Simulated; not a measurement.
# Single-point calculation, with input and output: Mo₆CO

The run: single-point calculation of Mo₆CO (slab, 8 atoms in the cell). Method and program: DFT PBE, scalar-relativistic, plane waves, PAW, PAW set soft_1, no spin polarisation.

The structure derives from an entry of the Crystallography Open Database. Figures and captions count atoms from 1; the log counts them from 0 in places.

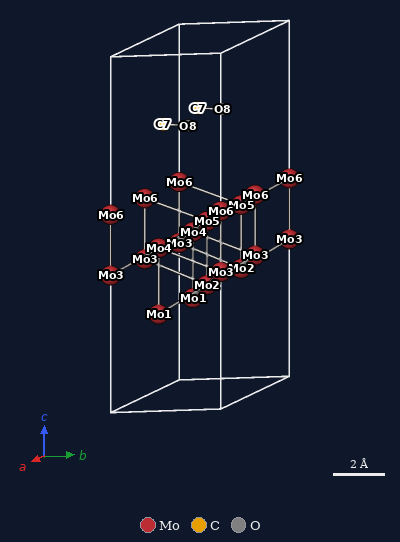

Fig. 1: The structure (ball-and-stick view of the 2 × 1 repeat of the cell, with the vacuum cut short, seen slightly off an axis; atoms are numbered from 1 in the order of the input). An atom can appear more than once, as a periodic image. Near neighbours in the periodic cell (some may lie outside the picture): Mo has 4 Mo at 2.43 to 2.74 Å; Mo has 7 Mo at 2.43 to 2.74 Å; C has 1 O at 1.04 Å; O has 1 C at 1.04 Å.

**Results in brief**

- outcome: converged
- electrons treated: 94
- free energy: −30545.3637 eV
- work function, top face: 3.38 eV
- work function, bottom face: 3.57 eV
- Fermi energy: 3.019 eV
- gap on the k-point mesh: none (metallic)
- work function (upper face): 3.38 eV
- largest force (length of the vector): 16.111 eV/Å
- hardware: 2 threads of Arm Neoverse V2, 24 GiB of memory available, shared host
- wall time: 20 s (CPU time 39 s)
- peak memory: 0.66 GiB

**Remarks**

Warnings of the run: the exchange-correlation potential is rough where the density is thin.

**The input**
```yaml
crystal:
  lattice:
    - [4.4695765303, 0.0, 0.0]
    - [-2.2347882651, 3.8707668194, 0.0]
    - [0.0, 0.0, 22.2595667187]
  atoms:
    - { symbol: Mo, position: [0.6666666667, 0.3333333333, 0.1796980171] }
    - { symbol: Mo, position: [0.3333333333, 0.6666666667, 0.2206848206] }
    - { symbol: Mo, position: [0.0, 0.0, 0.2616716242] }
    - { symbol: Mo, position: [0.6666666667, 0.3333333333, 0.2990464566] }
    - { symbol: Mo, position: [0.3333333333, 0.6666666667, 0.3355219823] }
    - { symbol: Mo, position: [0.0, 0.0, 0.3710569403] }
    - { symbol: C, position: [0.0994965135, 0.1989930271, 0.5058304531] }
    - { symbol: O, position: [0.2338368198, 0.4676736396, 0.5058304531] }
basis:
  ecutwfc: 420
kpoints:
  mp_grid: { grid: [6, 6, 1] }
hamiltonian:
  xc: pbe
  pseudopotentials: { kind: paw, paw: { folder: soft_1 } }
scf:
  occupations: { method: gaussian, width: 0.1 }
output:
  forces: true
  eigenvalues: true
  write_density: true
  write_potential: true
  elf: true
  volumetric_format: npy
efield:
  axis: 3
  dipole_correction: true
  ramp_width: 0.04
```

Command:
```bash
dft run input.yaml --threads 2 --pin off --max-ram 6144MiB --backend cpu --events-out ev --progress --plain --runs-dir out
```

**Output**
```
Engine: dft, aarch64-unknown-linux-gnu
Pseudopotentials: kind: paw
Pseudopotential: Mo, paw, valence charge 14, recommended cutoff 420 eV (normal), [file]
Pseudopotential: C, paw, valence charge 4, recommended cutoff 420 eV (normal), [file]
Pseudopotential: O, paw, valence charge 6, recommended cutoff 420 eV (normal), [file]
Functional definition: PBE
  parameter kappa = 0.804
  parameter beta = 0.06672455060314922
  exchange = pbe_x(kappa = kappa, mu = beta*pi^2/3)
  correlation = pbe_c(beta = beta)
Crystal: 8 atoms, lattice volume = 385.106 Å³
Basis set: ecut = 420 eV, 7521 PW (Γ), exchange–correlation on 60×60×300 points (8 copies of the dense FFT grid, shifted against one another)
Bands: 57, of which v1, the nominal top of the filled ones, is band 47 counted from 1 (46 counted from 0)
Symmetry: 2 space group operations
Space group: Cm (ITA 8), of the structure as read, at distance tolerance 7.3e-5 Å
k-points: 13 of 36 (time reversal used)
Non-local potential: Mo, projectors of the file, l = 0: 3, l = 1: 2, l = 2: 2, l = 3: 1
Non-local potential: C, projectors of the file, l = 0: 2, l = 1: 2, l = 2: 1
Non-local potential: O, projectors of the file, l = 0: 2, l = 1: 2, l = 2: 1
PAW form: soft (Blöchl's): semilocal exchange-correlation on the pseudo side does not see the compensation charge
PAW one-centre angular grid: Mo, 590 points (default); XC on 64 Gauss nodes
PAW one-centre angular grid: C, 110 points (default); XC on 64 Gauss nodes
PAW one-centre angular grid: O, 110 points (default); XC on 64 Gauss nodes
Initial density: superposition of atomic densities (neutral atoms: chi_scale 0, normalization atom)
Initial wavefunctions: pseudopotential atomic-orbital guess
Functional: x = pbe(κ = 0.804, μ = 0.2195149727645171), c = pbe(β = 0.06672455060314922)
SCF iter   1: F=—  HF=-30552.415797 eV  |F-HF|=—  |Δ(HF+E_count)|=         —  Δρ=6.48e-2  dr2=4.16e1  ethr=3.10e-3  p=-0.000 e·Å  D=-1.74e-8 V/Å  ΔV_dip=0.00 eV  dr2_dipole=4.77e-1  V_vac-E_F(+/−)=5.85/5.85 eV  ⟨swp⟩=7.8  Hψ=3599  notcnv=0
efield: sawtooth ramp at fractional position 0.8228 (placed from the atoms, in the widest stretch of the axis that holds none; the zero of the levels goes with the place), width 0.0400; the density the first Hamiltonian is built on has a dipole p = -0.000 e·Å; the dipole correction subtracts the counter field D = -1.74e-8 V/Å, which shifts the + side's vacuum level by +0.00 eV against the − side's; the planar-averaged density in the ramp window peaks in size at 1.6e-6 e/Å³
preconditioner: auto → LDOS  [metal: Δε(μ)=0.049 eV  Ē_g=5.341 eV  σ=0.100 eV  W_gap=0.27  n_scr=80 (ndim 8)  ℏωp=12.6 eV  f_vac=0.561  D(μ)=4.55/eV (n_scr^D=10)  β→1.0]
SCF iter   2: F=—  HF=-30554.501646 eV  |F-HF|=—  |Δ(HF+E_count)|=    2.09e0  Δρ=7.45e-2  dr2=1.03e2  ethr=3.10e-3  p=-0.012 e·Å  D=-5.45e-3 V/Å  ΔV_dip=0.12 eV  dr2_dipole=3.59e0  V_vac-E_F(+/−)=2.03/1.91 eV  ⟨swp⟩=5.6  Hψ=2098  notcnv=0  defer=30  recentre
SCF iter   3: F=—  HF=-30545.963590 eV  |F-HF|=—  |Δ(HF+E_count)|=    8.54e0  Δρ=2.00e-2  dr2=5.54e0  ethr=3.10e-3  p=0.032 e·Å  D=1.49e-2 V/Å  ΔV_dip=-0.33 eV  dr2_dipole=6.78e-2  V_vac-E_F(+/−)=4.34/4.67 eV  ⟨swp⟩=4.0  Hψ=2020  notcnv=0  defer=36
SCF iter   4: F=—  HF=-30545.371749 eV  |F-HF|=—  |Δ(HF+E_count)|=   5.92e-1  Δρ=3.79e-3  dr2=1.20e-1  ethr=3.10e-3  p=0.025 e·Å  D=1.18e-2 V/Å  ΔV_dip=-0.26 eV  dr2_dipole=4.02e-3  V_vac-E_F(+/−)=3.66/3.92 eV  ⟨swp⟩=2.5  Hψ=1259  notcnv=0  defer=34
SCF iter   5: F=—  HF=-30545.367482 eV  |F-HF|=—  |Δ(HF+E_count)|=   4.27e-3  Δρ=2.92e-3  dr2=4.25e-2  ethr=1.27e-4  p=0.021 e·Å  D=9.81e-3 V/Å  ΔV_dip=-0.22 eV  dr2_dipole=2.46e-3  V_vac-E_F(+/−)=3.50/3.71 eV  ⟨swp⟩=2.4  Hψ=1201  notcnv=0  defer=31
SCF iter   6: F=—  HF=-30545.363148 eV  |F-HF|=—  |Δ(HF+E_count)|=   4.33e-3  Δρ=8.90e-4  dr2=6.17e-3  ethr=4.52e-5  p=0.022 e·Å  D=1.05e-2 V/Å  ΔV_dip=-0.23 eV  dr2_dipole=6.29e-4  V_vac-E_F(+/−)=3.43/3.67 eV  ⟨swp⟩=2.0  Hψ=839  notcnv=0  defer=31
SCF iter   7: F=—  HF=-30545.363207 eV  |F-HF|=—  |Δ(HF+E_count)|=   5.92e-5  Δρ=2.62e-4  dr2=7.60e-4  ethr=6.56e-6  p=0.021 e·Å  D=9.95e-3 V/Å  ΔV_dip=-0.22 eV  dr2_dipole=2.20e-6  V_vac-E_F(+/−)=3.40/3.62 eV  ⟨swp⟩=2.0  Hψ=1103  notcnv=0  defer=31
SCF iter   8: F=—  HF=-30545.363239 eV  |F-HF|=—  |Δ(HF+E_count)|=   3.23e-5  Δρ=1.09e-4  dr2=2.22e-4  ethr=8.09e-7  p=0.020 e·Å  D=9.38e-3 V/Å  ΔV_dip=-0.21 eV  dr2_dipole=1.86e-5  V_vac-E_F(+/−)=3.39/3.60 eV  ⟨swp⟩=2.0  Hψ=989  notcnv=0  defer=31
SCF iter   9: F=—  HF=-30545.363272 eV  |F-HF|=—  |Δ(HF+E_count)|=   3.29e-5  Δρ=3.90e-5  dr2=1.46e-5  ethr=2.36e-7  p=0.019 e·Å  D=8.82e-3 V/Å  ΔV_dip=-0.20 eV  dr2_dipole=9.15e-9  V_vac-E_F(+/−)=3.38/3.58 eV  ⟨swp⟩=2.0  Hψ=918  notcnv=0  defer=31
SCF iter  10: F=—  HF=-30545.363674 eV  |F-HF|=—  |Δ(HF+E_count)|=   4.02e-4  Δρ=1.69e-5  dr2=2.49e-6  ethr=1.55e-8  p=0.018 e·Å  D=8.56e-3 V/Å  ΔV_dip=-0.19 eV  dr2_dipole=1.99e-7  V_vac-E_F(+/−)=3.38/3.57 eV  ⟨swp⟩=2.2  Hψ=1021  notcnv=0  defer=31
SCF iter  11: F=—  HF=-30545.363675 eV  |F-HF|=—  |Δ(HF+E_count)|=   1.05e-6  Δρ=6.41e-6  dr2=3.28e-7  ethr=2.65e-9  p=0.018 e·Å  D=8.46e-3 V/Å  ΔV_dip=-0.19 eV  dr2_dipole=2.34e-9  V_vac-E_F(+/−)=3.38/3.57 eV  ⟨swp⟩=2.1  Hψ=955  notcnv=0  defer=31
SCF iter  12: F=-30545.363676 eV  HF=-30545.363676 eV  |F-HF|=1.25e-8  |Δ(HF+E_count)|=   1.35e-7  Δρ=2.55e-6  dr2=6.47e-8  ethr=1.06e-10  p=0.018 e·Å  D=8.40e-3 V/Å  ΔV_dip=-0.19 eV  dr2_dipole=3.03e-10  V_vac-E_F(+/−)=3.38/3.57 eV  ⟨swp⟩=22.7  Hψ=6426  notcnv=0
SCF 1 converged in 12 iterations: F = -30545.363676 eV  dr2 = 6.47e-8
  greatest PAW one-centre occupation: 0.999 electrons in one spin orbital (limit 2), on the Mo atom at site 4 (counted from 0), in its partial waves of l = 0
```

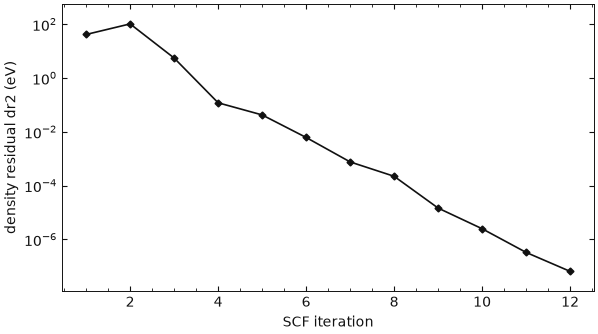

Fig. 2: Convergence of the self-consistent field: density residual dr2 against the SCF iteration. The residual comes down, with one marked jump up, by a factor of about 2.5, at step 2.

```
WARN: The output density's exchange-correlation potential varies sharply where the density is thin. Do not read a vacuum level from v_tot or v_xc, or from such a field of the output density. On a cell that repeats whose density bears no net charge and no dipole along the vacuum's axis use v_es (v_loc + v_h of the components); under efield.dipole_correction with no amplitude use v_es + v_field, which holds any external_charges[].barrier, or the levels of the report's work_function block, which leave it out; under a non-zero efield.amplitude the vacuum is tilted and has no level; on a cell that repeats and bears such a dipole with no correction it is tilted too, and efield.dipole_correction with no amplitude gives each side of its ramp a level where efield: is served; in a cell that repeats whose density bears a net charge (total_charge, or a fill off its count) it is curved and has none; of a slab under crystal.periodic whose density bears no net charge use v_es, which has a level on each side, short of where the two are joined; of another it falls or rises all the way out and has none; of a slab beside external_charges read slab_vacuum_level instead, which it has where they leave it neutral. The grid or the basis barely resolves most such structure, and the values can differ between equally converged runs; as a rule a tighter scf.convergence.dr2_threshold does not remove it. Where the density itself ripples (under the LDA too) a higher basis.ecutwfc lessens it. The files hold the spikes' plane waves up to the density's cutoff. Files: v_tot_of_output_density and the like, and their columns of v_z.tsv (output.write_potential); v_xc_of_output_density and the like, and their columns of v_comp_z.tsv (output.write_potential_components). Measured: with its Gaussian average of σ = 0.25 Å subtracted twice, the exchange-correlation potential is over 0.1 eV at 137 of the grid points where the equally averaged density (valence and model cores) is under 1e-3 e/Å³, and 0.481 eV at the most among them, at an averaged density of 8.4e-4 e/Å³. The input density's (outcome.potential() and, of a run that writes arrays, v_tot and v_xc) is over 0.1 eV, so measured, at 153 points of its own thin density, 0.480 eV at the most. See output.write_potential in the manual, Limitations
SCF converged after 12 iterations
Free energy (F): -30545.363676 eV
Harris-Foulkes:  -30545.363676 eV  (|F-HF|=1.25e-8)
Internal energy: -30545.312616 eV  (E = F + TS)
E sigma→0 (E₀):  -30545.338146 eV
Entropy (-TS):   -0.051060 eV (-6.382 meV/atom)
Fermi energy:    3.019219 eV
Dipole field:    D = 0.008387 V/Å  (p = 0.017849 e·Å, saw-weighted, corrected)
Work function:   Φ+ = 3.3786 eV   Φ− = 3.5653 eV
Levels:          The Fermi level and band energies are counted from a zero that moves with the ramp; work functions are not
--- Per-component energies (eV) ---
  E_band       = -1915.244053
  E_kinetic    = 2776.245514
  E_local      = -87124.305646  (includes V_loc(G=0)·N_el)
  E_nonlocal   = 980.796245
  E_hartree    = 41959.004045
  E_xc         = -1163.753695
  E_vxc        = -1450.585471  (∫ρ·V_xc dr)
  E_paw        = -19538.213022  (= ΣΔE_a)
  E_vpaw       = -1016.127009  (= ΣTr[D̂ρ^β])
  E_aug_tail   = 0.001109  (compensation charges beyond the density's cutoff)
  E_efield     = 0.000075  (sawtooth field / dipole correction)
  E_vefield    = 0.712182  (∫n·V_field dr)
  E_ewald      = 31564.912760
  E_smearing   = -0.051060  (= −TS)
  E_closure    = -0.000000  (closes the sum)
  Σ components = -30545.363676   (vs F -30545.363676, Δ=0.00e0)
--- Forces (eV/Å), atoms counted from 1 ---
  atom   1  Mo    -0.00000000    -0.01916759     1.44653051
  atom   2  Mo     0.00000000     0.00494679    -0.14220539
  atom   3  Mo    -0.00000000    -0.01056676    -1.47463075
  atom   4  Mo     0.00000000     0.03867884    -0.14537185
  atom   5  Mo     0.00000000     0.02267384     0.01305365
  atom   6  Mo    -0.00000000    -0.03570013     0.30024507
  atom   7  C     -0.00000000   -16.10790270    -0.32531160
  atom   8  O      0.00000000    16.10704692     0.32747321
  max |Σ_I F_I| component: 2.17e-4 eV/Å
--- Band table (eV; the first three rows and the last of 13) ---
  k-point 0: bands = ["-58.1394", "-57.9105", "-57.8589", "-57.8293", "-57.6848", "-57.6159", "-32.6070", "-32.4682", "-32.4680", "-32.4319", "-32.3510", "-32.3504", "-32.2460", "-32.0894", "-32.0893", "-31.7815", "-31.7802", "-31.6911", "-31.6027", "-31.4837", "-31.4832", "-31.4014", "-31.4000", "-31.3898", "-24.0605", "-7.3837", "-6.2061", "-6.0303", "-3.0834", "-2.7140", "-1.6694", "-1.6693", "-0.6499", "0.0669", "0.0681", "0.3927", "0.3929", "0.3987", "0.5336", "1.0867", "1.0896", "1.3161", "1.7767", "1.7794", "1.7980", "1.7992", "2.0812", "3.0443", "4.1205", "4.1324", "4.2361", "4.2416", "4.6643", "4.7151", "4.7467", "5.0332", "5.0939"]
  k-point 1: bands = ["-58.1182", "-57.9109", "-57.8663", "-57.8281", "-57.6904", "-57.6260", "-32.6510", "-32.5982", "-32.5371", "-32.4472", "-32.2800", "-32.2535", "-32.1914", "-32.0691", "-32.0206", "-31.7648", "-31.7609", "-31.6922", "-31.6042", "-31.5321", "-31.4843", "-31.4493", "-31.3979", "-31.3752", "-24.0595", "-7.4261", "-6.1945", "-6.0472", "-2.7933", "-2.5579", "-1.4864", "-1.4556", "-0.8218", "-0.2711", "-0.0502", "0.0371", "0.2593", "0.5051", "0.6360", "1.1113", "1.2403", "1.4454", "1.6711", "1.9885", "2.1161", "2.1919", "2.4070", "3.1540", "3.8088", "3.8516", "4.2630", "4.3174", "4.5505", "4.5859", "4.6470", "5.0286", "5.1111"]
  k-point 2: bands = ["-58.0626", "-57.9299", "-57.8812", "-57.8170", "-57.7035", "-57.6479", "-32.7368", "-32.7256", "-32.5507", "-32.4113", "-32.3107", "-32.2393", "-32.0149", "-31.9733", "-31.8925", "-31.8747", "-31.7390", "-31.7148", "-31.6406", "-31.5501", "-31.4897", "-31.4746", "-31.3926", "-31.3659", "-24.0574", "-7.5069", "-6.1715", "-6.0807", "-2.4738", "-1.9012", "-1.3416", "-1.0266", "-0.8620", "-0.4575", "-0.0897", "-0.0506", "0.3990", "0.5240", "0.6612", "0.9772", "0.9804", "1.2870", "1.6701", "1.8571", "2.6284", "2.7024", "2.8894", "3.0302", "3.3747", "4.0400", "4.1086", "4.2066", "4.3602", "4.5585", "4.7653", "4.9436", "5.0196"]
  k-point 12: bands = ["-58.0188", "-57.9501", "-57.8966", "-57.8059", "-57.7123", "-57.6596", "-32.7714", "-32.7182", "-32.5544", "-32.4397", "-32.3332", "-32.1639", "-32.0797", "-31.9582", "-31.8730", "-31.8345", "-31.7909", "-31.6835", "-31.6039", "-31.5594", "-31.4835", "-31.4726", "-31.4156", "-31.3546", "-24.0567", "-7.4531", "-6.1721", "-6.1450", "-2.4683", "-1.5416", "-1.2938", "-0.9987", "-0.6447", "-0.5122", "-0.3464", "0.2063", "0.3366", "0.6564", "0.7865", "1.0031", "1.2670", "1.3493", "1.5444", "1.8383", "2.4773", "2.7143", "2.8724", "3.1009", "3.3128", "3.6064", "4.0431", "4.2147", "4.2967", "4.4666", "4.6046", "4.6583", "5.0497"]
```

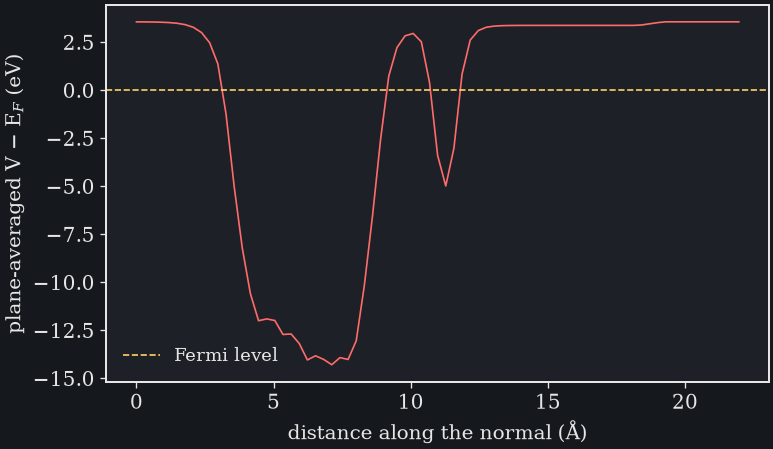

Fig. 3: Plane average of the electrostatic potential energy of an electron across the cell, from the Fermi level. The vacuum level lies 3.38 eV above the Fermi level on the upper side and 3.57 eV on the lower.

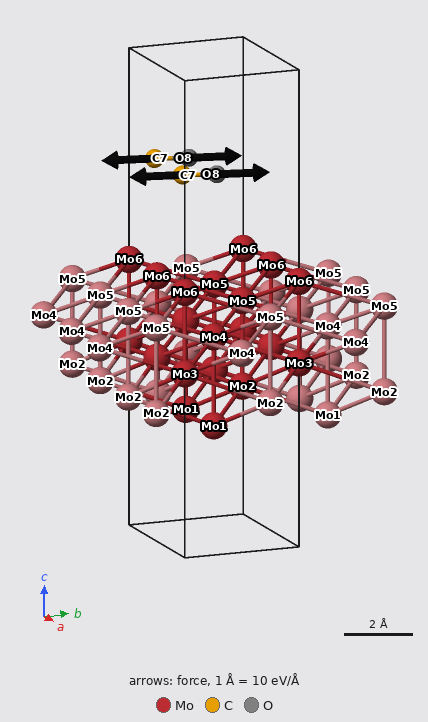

Fig. 4: Forces on the atoms as black arrows (ball-and-stick view of the 2 × 1 repeat of the cell, with the vacuum cut short, seen slightly off an axis; neighbours outside the cell are drawn fainter; atoms are numbered from 1 in the order of the input); the smallest are left out. The largest act on C7 (16.11 eV/Å); O8 (16.11 eV/Å). The geometry is not a stationary point of this energy.

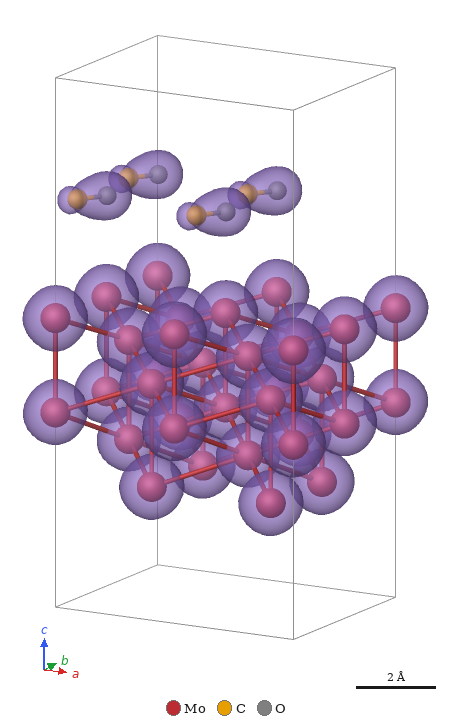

Fig. 5: Isosurface of the valence pseudo-density at 1.5 e/Å³ (purple), seen slightly off an axis. Sticks mark near contacts. At this value the density breaks into separate islands; it holds about 60 % of the electrons treated as valence (semicore included). It is pinched off along the Mo–Mo (2.43 Å), Mo–Mo (2.56 Å) and Mo–Mo (2.66 Å) contacts. On the grid the lowest density along these lines, outside the cores, is 4.7 e/Å³ (C–O, 1.04 Å), 0.7 e/Å³ (Mo–Mo, 2.43 Å), 0.54 e/Å³ (Mo–Mo, 2.56 Å) and 0.48 e/Å³ (Mo–Mo, 2.66 Å). Core electrons are frozen (PAW), so the fields are smoothed inside the atomic spheres.

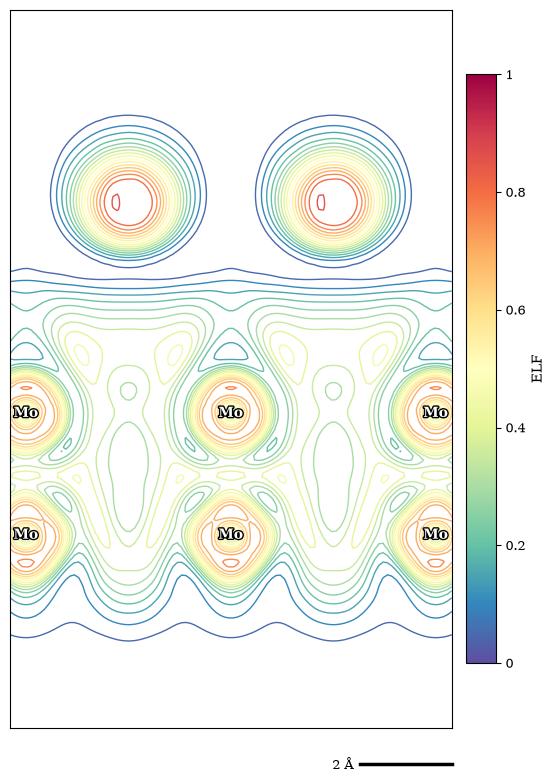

Fig. 6: Electron localisation function on the (010) plane of the calculation cell, a cut from vacuum to vacuum. Atoms in the plane: Mo. Mo–Mo (2.66 Å): the ELF is about 0.40 at the midpoint (no localised pair between them). The strong features right at Mo lie inside the PAW spheres (semicore, d or f shells) and say nothing about bonding.
